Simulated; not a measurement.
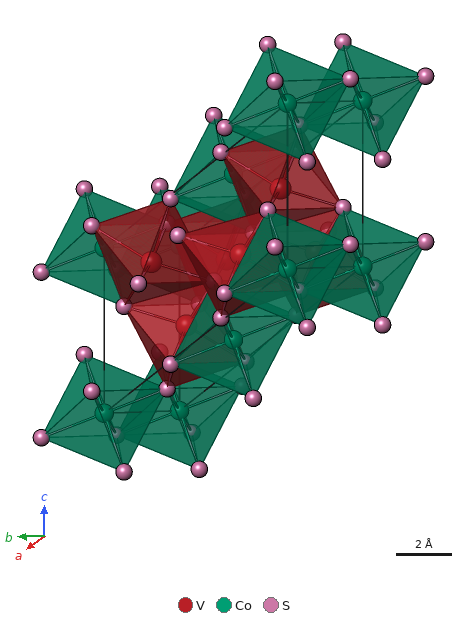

*The structure as given in the input (polyhedral view of the cell 2 times as large as that of the calculation, set on its symmetry axes, seen at an oblique angle; polyhedra are completed across the faces of the cell).*

Single-point calculation of V₂CoS₄ (part 1 of 2)

- system: V₂CoS₄ (C2/m, 7 atoms in the cell)
- method: DFT LDA, scalar-relativistic, plane waves, PAW, spin-polarised

The structure derives from a Materials Project entry. Figures and captions count atoms from 1; the log counts them from 0 in places.

Input:
```yaml
crystal:
  lattice:
    - [0.0, 3.3877923888, 0.0]
    - [-2.7054902081, 0.0, 5.3953446792]
    - [6.3548671269, -1.6938961944, 0.0]
  atoms:
    - { symbol: V, position: [0.74307594, 0.68899794, 0.48615188] }
    - { symbol: V, position: [0.25692406, 0.31100206, 0.51384812] }
    - { symbol: Co, position: [0.0, 0.0, 0.0] }
    - { symbol: S, position: [0.63722479, 0.97976841, 0.27444958] }
    - { symbol: S, position: [0.36277521, 0.02023159, 0.72555042] }
    - { symbol: S, position: [0.89196851, 0.55162818, 0.78393702] }
    - { symbol: S, position: [0.10803149, 0.44837182, 0.21606298] }
magnetization:
  spin_polarized: true
basis:
  ecutwfc: 420
  fft_grid_basis: typed
kpoints:
  mp_grid: { grid: [8, 6, 8] }
hamiltonian:
  xc: lda
  pseudopotentials: { kind: paw }
scf:
  occupations: { method: gaussian, width: 0.05 }
output:
  forces: true
  stress: true
  eigenvalues: true
  bader: true
  write_density: true
  volumetric_format: npy
  populations: true
  elf: true
```

Machine: 2 threads of Arm Neoverse N1, 98 GiB of memory available, shared host.

Launch command:
```bash
dft run input.yaml --threads 2 --pin off --max-ram 4096MiB --backend cpu --events-out ev --progress --plain --runs-dir out
```

Log:
```
band count auto-derived: 45 (N_el = 67.0; filled up to band 34; 41 by the electrons, moments and atoms)
Engine: dft, aarch64-unknown-linux-gnu
Pseudopotentials: kind: paw
Pseudopotential: V, paw, valence charge 13, recommended cutoff 420 eV (normal), V.paw
Pseudopotential: Co, paw, valence charge 17, recommended cutoff 420 eV (normal), Co.paw
Pseudopotential: S, paw, valence charge 6, recommended cutoff 420 eV (normal), S.paw
Functional definition: SPW92
  exchange = slater_x
  correlation = pw_c
Crystal: 7 atoms, lattice volume = 116.156 Å³
Basis set: ecut = 420 eV, 2267 PW (Γ)
Bands: 45, of which v1, the nominal top of the filled ones, is band 34 counted from 1 (33 counted from 0)
Symmetry: 4 space group operations
Space group: C2/m (ITA 12), of the structure as read, at distance tolerance 4.9e-5 Å
k-points: 114 of 384
Non-local potential: V, projectors of the file, l = 0: 3, l = 1: 2, l = 2: 3, l = 3: 1
Non-local potential: Co, projectors of the file, l = 0: 3, l = 1: 2, l = 2: 3, l = 3: 1
Non-local potential: S, projectors of the file, l = 0: 2, l = 1: 2, l = 2: 2
PAW form: soft (Blöchl's): semilocal exchange-correlation on the pseudo side does not see the compensation charge
PAW frozen core: V, regenerated for the run's functional, and the local potential with it (the file was generated under x = pbe(κ = 0.804, μ = 0.2195149727645171), c = pbe(β = 0.06672455060314922))
PAW frozen core: Co, regenerated for the run's functional, and the local potential with it (the file was generated under x = pbe(κ = 0.804, μ = 0.2195149727645171), c = pbe(β = 0.06672455060314922))
PAW frozen core: S, regenerated for the run's functional, and the local potential with it (the file was generated under x = pbe(κ = 0.804, μ = 0.2195149727645171), c = pbe(β = 0.06672455060314922))
PAW one-centre angular grid: V, 590 points (default); XC on 64 Gauss nodes
PAW one-centre angular grid: Co, 590 points (default); XC on 64 Gauss nodes
PAW one-centre angular grid: S, 110 points (default); XC on 64 Gauss nodes
Initial density: superposition of atomic densities (chi_scale 0.1, normalization cell, long waves kept (reshape's long-wave potential 0.05 eV rms))
Initial wavefunctions: pseudopotential atomic-orbital guess
Functional: x = slater, c = lda
SCF iter   1: F=—  HF=-14274.318696 eV  |F-HF|=—  |Δ(HF+E_count)|=         —  Δρ=1.01e-1 (↑1.01e-1 ↓1.01e-1)  dr2=6.74e1  dr2_m=0.00e0  M=0.000 μB ∫|m|=0.000 μB  β_m=0.30  ethr=3.10e-3  ⟨swp⟩=6.5  Hψ=20293  notcnv=0  defer=41
preconditioner: auto → Kerker (q_TF=auto, 2.489 Å⁻¹)  [metal: Δε(μ)=0.010 eV  Ē_g=6.654 eV  σ=0.050 eV  W_gap=0.11  n_scr=38 (ndim 8)  ℏωp=22.6 eV  f_vac=0.000  D(μ)=6.02/eV (n_scr^D=56)]
spin=Collinear: Kerker preconditioning applied to the charge; magnetization (m = ρ↑ − ρ↓) channel mixes plain (no charge-response kernel on spin).
SCF iter   2: F=—  HF=-14270.263102 eV  |F-HF|=—  |Δ(HF+E_count)|=    4.06e0  Δρ=1.28e-1 (↑1.28e-1 ↓1.28e-1)  dr2=7.63e1  dr2_m=0.00e0  M=0.000 μB ∫|m|=0.000 μB  β_m=0.24  ethr=3.10e-3  ⟨swp⟩=3.0  Hψ=12385  notcnv=0  defer=230
SCF iter   3: F=—  HF=-14269.567097 eV  |F-HF|=—  |Δ(HF+E_count)|=   6.96e-1  Δρ=7.92e-2 (↑7.92e-2 ↓7.92e-2)  dr2=3.26e1  dr2_m=0.00e0  M=0.000 μB ∫|m|=0.000 μB  β_m=0.18  ethr=3.10e-3  ⟨swp⟩=2.8  Hψ=11090  notcnv=0  defer=247
SCF iter   4: F=—  HF=-14268.194572 eV  |F-HF|=—  |Δ(HF+E_count)|=    1.37e0  Δρ=3.81e-2 (↑3.81e-2 ↓3.81e-2)  dr2=9.04e0  dr2_m=0.00e0  M=0.000 μB ∫|m|=0.000 μB  β_m=0.18  ethr=3.10e-3  ⟨swp⟩=2.0  Hψ=7321  notcnv=0  defer=316
SCF iter   5: F=—  HF=-14267.478878 eV  |F-HF|=—  |Δ(HF+E_count)|=   7.16e-1  Δρ=1.38e-2 (↑1.38e-2 ↓1.38e-2)  dr2=1.80e0  dr2_m=0.00e0  M=0.000 μB ∫|m|=0.000 μB  β_m=0.40  ethr=3.10e-3  ⟨swp⟩=2.1  Hψ=6239  notcnv=0  defer=317
SCF iter   6: F=—  HF=-14267.338532 eV  |F-HF|=—  |Δ(HF+E_count)|=   1.40e-1  Δρ=5.40e-2 (↑5.40e-2 ↓5.40e-2)  dr2=1.59e1  dr2_m=0.00e0  M=0.000 μB ∫|m|=0.000 μB  β_m=0.70  ethr=2.68e-3  ⟨swp⟩=2.1  Hψ=8695  notcnv=0  defer=233  recentre
SCF iter   7: F=—  HF=-14259.188238 eV  |F-HF|=—  |Δ(HF+E_count)|=    8.15e0  Δρ=2.50e-1 (↑1.60e-1 ↓2.50e-1)  dr2=5.12e1  dr2_m=3.77e1  M=10.737 μB ∫|m|=10.737 μB  ethr=2.68e-3  ⟨swp⟩=2.0  Hψ=5593  notcnv=0  defer=233
Mixer restart at iter 7: flushing history
SCF iter   8: F=—  HF=-14266.794293 eV  |F-HF|=—  |Δ(HF+E_count)|=         —  Δρ=1.07e-1 (↑7.14e-2 ↓1.07e-1)  dr2=4.44e1  dr2_m=8.57e-1  M=7.803 μB ∫|m|=8.074 μB  β_m=0.70  ethr=2.68e-3  ⟨swp⟩=4.4  Hψ=22151  notcnv=0  defer=316
SCF iter   9: F=—  HF=-14296.648077 eV  |F-HF|=—  |Δ(HF+E_count)|=    2.99e1  Δρ=3.74e-1 (↑1.69e-1 ↓3.74e-1)  dr2=2.30e2  dr2_m=3.12e1  M=1.000 μB ∫|m|=1.583 μB  β_m=0.28  ethr=2.68e-3  ⟨swp⟩=4.2  Hψ=29651  notcnv=0  defer=1228  recentre
SCF iter  10: F=—  HF=-14265.854264 eV  |F-HF|=—  |Δ(HF+E_count)|=    3.08e1  Δρ=1.06e-1 (↑5.94e-2 ↓1.06e-1)  dr2=6.63e0  dr2_m=6.39e0  M=4.731 μB ∫|m|=5.049 μB  β_m=0.18  ethr=2.68e-3  ⟨swp⟩=4.0  Hψ=27664  notcnv=0  defer=856
SCF iter  11: F=—  HF=-14266.098337 eV  |F-HF|=—  |Δ(HF+E_count)|=   2.44e-1  Δρ=3.78e-2 (↑3.78e-2 ↓3.02e-2)  dr2=2.01e0  dr2_m=9.01e-1  M=5.951 μB ∫|m|=6.241 μB  β_m=0.32  ethr=2.68e-3  ⟨swp⟩=2.0  Hψ=13161  notcnv=0  defer=998
SCF iter  12: F=—  HF=-14266.811752 eV  |F-HF|=—  |Δ(HF+E_count)|=   7.13e-1  Δρ=9.20e-2 (↑3.76e-2 ↓9.20e-2)  dr2=2.50e1  dr2_m=9.06e-1  M=6.464 μB ∫|m|=6.768 μB  β_m=0.06  ethr=2.68e-3  ⟨swp⟩=2.1  Hψ=13562  notcnv=0  defer=992  recentre
SCF iter  13: F=—  HF=-14266.222708 eV  |F-HF|=—  |Δ(HF+E_count)|=   5.89e-1  Δρ=3.56e-2 (↑3.56e-2 ↓3.22e-2)  dr2=5.34e-1  dr2_m=1.13e0  M=5.292 μB ∫|m|=5.624 μB  β_m=0.15  ethr=2.68e-3  ⟨swp⟩=2.3  Hψ=12756  notcnv=0  defer=1049
SCF iter  14: F=—  HF=-14266.738671 eV  |F-HF|=—  |Δ(HF+E_count)|=   5.16e-1  Δρ=4.50e-2 (↑2.35e-2 ↓4.50e-2)  dr2=6.09e0  dr2_m=3.21e-1  M=4.608 μB ∫|m|=5.000 μB  β_m=0.06  ethr=7.98e-4  ⟨swp⟩=2.2  Hψ=14390  notcnv=0  defer=1030  recentre
SCF iter  15: F=—  HF=-14266.914871 eV  |F-HF|=—  |Δ(HF+E_count)|=   1.76e-1  Δρ=9.35e-2 (↑3.71e-2 ↓9.35e-2)  dr2=2.51e1  dr2_m=9.43e-1  M=6.008 μB ∫|m|=6.345 μB  β_m=0.11  ethr=7.98e-4  ⟨swp⟩=1.9  Hψ=11298  notcnv=0  defer=1016
SCF iter  16: F=—  HF=-14269.351171 eV  |F-HF|=—  |Δ(HF+E_count)|=    2.44e0  Δρ=1.86e-1 (↑1.01e-1 ↓1.86e-1)  dr2=1.18e2  dr2_m=2.74e0  M=5.761 μB ∫|m|=6.146 μB  β_m=0.02  ethr=7.98e-4  ⟨swp⟩=3.2  Hψ=18496  notcnv=0  defer=959  recentre
SCF iter  17: F=—  HF=-14266.629306 eV  |F-HF|=—  |Δ(HF+E_count)|=    2.72e0  Δρ=2.45e-2 (↑2.43e-2 ↓2.45e-2)  dr2=1.39e-1  dr2_m=5.71e-1  M=3.945 μB ∫|m|=4.324 μB  β_m=0.12  ethr=7.98e-4  ⟨swp⟩=3.2  Hψ=25730  notcnv=0  defer=1052
SCF iter  18: F=—  HF=-14266.872061 eV  |F-HF|=—  |Δ(HF+E_count)|=   2.43e-1  Δρ=4.23e-2 (↑2.04e-2 ↓4.23e-2)  dr2=4.03e0  dr2_m=3.65e-1  M=2.184 μB ∫|m|=2.704 μB  β_m=0.40  ethr=2.07e-4  ⟨swp⟩=3.1  Hψ=20992  notcnv=0  defer=1010  recentre
SCF iter  19: F=—  HF=-14266.820613 eV  |F-HF|=—  |Δ(HF+E_count)|=   5.14e-2  Δρ=1.63e-2 (↑1.02e-2 ↓1.63e-2)  dr2=3.86e-1  dr2_m=1.18e-1  M=2.937 μB ∫|m|=3.266 μB  β_m=0.52  ethr=2.07e-4  ⟨swp⟩=2.7  Hψ=20650  notcnv=0  defer=854
SCF iter  20: F=—  HF=-14266.891972 eV  |F-HF|=—  |Δ(HF+E_count)|=   7.14e-2  Δρ=1.53e-2 (↑4.19e-3 ↓1.53e-2)  dr2=2.69e-1  dr2_m=7.52e-2  M=2.060 μB ∫|m|=2.295 μB  β_m=0.71  ethr=2.07e-4  ⟨swp⟩=2.4  Hψ=14604  notcnv=0  defer=832
SCF iter  21: F=—  HF=-14266.983906 eV  |F-HF|=—  |Δ(HF+E_count)|=   9.19e-2  Δρ=3.03e-2 (↑1.10e-2 ↓3.03e-2)  dr2=1.99e0  dr2_m=1.14e-1  M=1.539 μB ∫|m|=1.676 μB  β_m=0.56  ethr=2.07e-4  ⟨swp⟩=2.4  Hψ=16293  notcnv=0  defer=788  recentre
SCF iter  22: F=—  HF=-14266.946334 eV  |F-HF|=—  |Δ(HF+E_count)|=   3.76e-2  Δρ=7.99e-3 (↑4.25e-3 ↓7.99e-3)  dr2=8.59e-2  dr2_m=1.47e-2  M=1.119 μB ∫|m|=1.269 μB  β_m=0.54  ethr=2.07e-4  ⟨swp⟩=2.7  Hψ=17675  notcnv=0  defer=652
SCF iter  23: F=—  HF=-14266.944567 eV  |F-HF|=—  |Δ(HF+E_count)|=   1.77e-3  Δρ=3.66e-3 (↑1.49e-3 ↓3.66e-3)  dr2=6.82e-3  dr2_m=4.24e-3  M=0.989 μB ∫|m|=1.165 μB  β_m=0.52  ethr=1.28e-4  ⟨swp⟩=2.1  Hψ=13668  notcnv=0  defer=600
SCF iter  24: F=—  HF=-14266.944916 eV  |F-HF|=—  |Δ(HF+E_count)|=   3.49e-4  Δρ=2.23e-3 (↑1.44e-3 ↓2.23e-3)  dr2=2.60e-3  dr2_m=2.97e-3  M=0.825 μB ∫|m|=1.086 μB  β_m=0.70  ethr=1.02e-5  ⟨swp⟩=2.2  Hψ=15600  notcnv=0  defer=600
SCF iter  25: F=—  HF=-14266.945268 eV  |F-HF|=—  |Δ(HF+E_count)|=   3.53e-4  Δρ=2.21e-3 (↑2.21e-3 ↓1.31e-3)  dr2=3.99e-3  dr2_m=2.27e-3  M=0.985 μB ∫|m|=1.145 μB  β_m=0.67  ethr=3.88e-6  ⟨swp⟩=2.4  Hψ=15703  notcnv=0  defer=600
SCF iter  26: F=—  HF=-14266.946410 eV  |F-HF|=—  |Δ(HF+E_count)|=   1.14e-3  Δρ=2.74e-3 (↑7.01e-4 ↓2.74e-3)  dr2=1.26e-2  dr2_m=1.43e-3  M=0.800 μB ∫|m|=1.007 μB  β_m=0.69  ethr=3.88e-6  ⟨swp⟩=2.0  Hψ=16317  notcnv=0  defer=600
SCF iter  27: F=—  HF=-14266.946534 eV  |F-HF|=—  |Δ(HF+E_count)|=   1.23e-4  Δρ=1.64e-3 (↑5.43e-4 ↓1.64e-3)  dr2=2.51e-3  dr2_m=8.96e-4  M=0.819 μB ∫|m|=1.001 μB  β_m=0.81  ethr=3.88e-6  ⟨swp⟩=1.5  Hψ=10928  notcnv=0  defer=580
SCF iter  28: F=—  HF=-14266.947056 eV  |F-HF|=—  |Δ(HF+E_count)|=   5.22e-4  Δρ=2.13e-3 (↑4.70e-4 ↓2.13e-3)  dr2=7.76e-3  dr2_m=9.09e-4  M=0.816 μB ∫|m|=0.972 μB  β_m=0.16  ethr=3.75e-6  ⟨swp⟩=2.0  Hψ=10726  notcnv=0  defer=580  recentre
SCF iter  29: F=—  HF=-14266.946783 eV  |F-HF|=—  |Δ(HF+E_count)|=   2.73e-4  Δρ=1.13e-3 (↑1.13e-3 ↓3.89e-4)  dr2=1.33e-3  dr2_m=4.20e-4  M=0.819 μB ∫|m|=0.982 μB  β_m=0.29  ethr=3.75e-6  ⟨swp⟩=1.7  Hψ=10285  notcnv=0  defer=580
SCF iter  30: F=—  HF=-14266.947082 eV  |F-HF|=—  |Δ(HF+E_count)|=   2.99e-4  Δρ=6.32e-4 (↑6.32e-4 ↓2.74e-4)  dr2=3.86e-4  dr2_m=1.54e-4  M=0.794 μB ∫|m|=0.940 μB  β_m=0.53  ethr=1.98e-6  ⟨swp⟩=2.0  Hψ=11353  notcnv=0  defer=560
SCF iter  31: F=—  HF=-14266.947301 eV  |F-HF|=—  |Δ(HF+E_count)|=   2.18e-4  Δρ=1.80e-4 (↑1.66e-4 ↓1.80e-4)  dr2=8.11e-5  dr2_m=1.08e-5  M=0.759 μB ∫|m|=0.887 μB  β_m=0.70  ethr=5.76e-7  ⟨swp⟩=2.1  Hψ=16847  notcnv=0  defer=559
SCF iter  32: F=—  HF=-14266.947312 eV  |F-HF|=—  |Δ(HF+E_count)|=   1.12e-5  Δρ=1.12e-4 (↑5.92e-5 ↓1.12e-4)  dr2=1.17e-5  dr2_m=4.59e-6  M=0.757 μB ∫|m|=0.881 μB  β_m=0.64  ethr=1.21e-7  ⟨swp⟩=2.0  Hψ=11253  notcnv=0  defer=550
SCF iter  33: F=—  HF=-14266.947313 eV  |F-HF|=—  |Δ(HF+E_count)|=   1.06e-6  Δρ=6.56e-5 (↑3.47e-5 ↓6.56e-5)  dr2=1.39e-5  dr2_m=3.71e-7  M=0.753 μB ∫|m|=0.875 μB  β_m=0.75  ethr=1.74e-8  ⟨swp⟩=2.1  Hψ=15194  notcnv=0  defer=550
SCF iter  34: F=—  HF=-14266.947313 eV  |F-HF|=—  |Δ(HF+E_count)|=   3.32e-7  Δρ=2.31e-5 (↑1.67e-5 ↓2.31e-5)  dr2=1.96e-6  dr2_m=4.33e-8  M=0.753 μB ∫|m|=0.874 μB  β_m=0.86  ethr=1.74e-8  ⟨swp⟩=1.0  Hψ=9739  notcnv=0  defer=547
SCF iter  35: F=—  HF=-14266.947313 eV  |F-HF|=—  |Δ(HF+E_count)|=   1.61e-7  Δρ=7.55e-6 (↑6.46e-6 ↓7.55e-6)  dr2=1.77e-7  dr2_m=5.94e-9  M=0.753 μB ∫|m|=0.875 μB  β_m=0.81  ethr=2.93e-9  ⟨swp⟩=1.3  Hψ=9813  notcnv=0  defer=547
SCF iter  36: F=-14266.947313 eV  HF=-14266.947313 eV  |F-HF|=3.13e-8  |Δ(HF+E_count)|=   2.23e-8  Δρ=3.18e-6 (↑2.42e-6 ↓3.18e-6)  dr2=4.26e-8  dr2_m=2.39e-9  M=0.753 μB ∫|m|=0.875 μB  ethr=1.49e-10  ⟨swp⟩=10.4  Hψ=38205  notcnv=0
SCF 1 converged in 36 iterations: F = -14266.947313 eV  dr2 = 4.26e-8
  greatest PAW one-centre occupation: 1.002 electrons in one spin orbital (limit 2), on the Co atom at site 2 (counted from 0), in its partial waves of l = 1
```

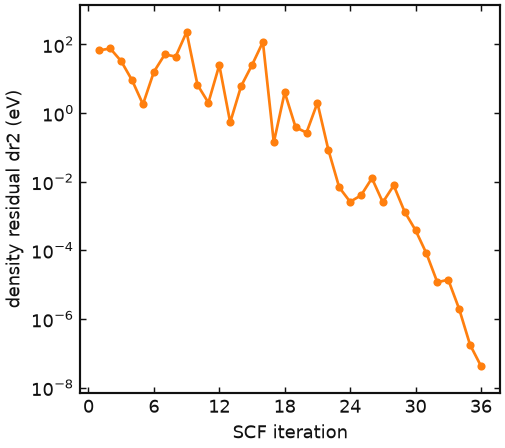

*Convergence of the self-consistent field: density residual dr2 against the SCF iteration.*

The residual falls unevenly and jumps up by a factor of two or more 11 times on the way down.

Time and hardware: the run behind this (7 atoms in its input) took 4.3 min of wall time on 2 threads of Arm Neoverse N1. The machine was shared, so the time is rough. The program was a development build.
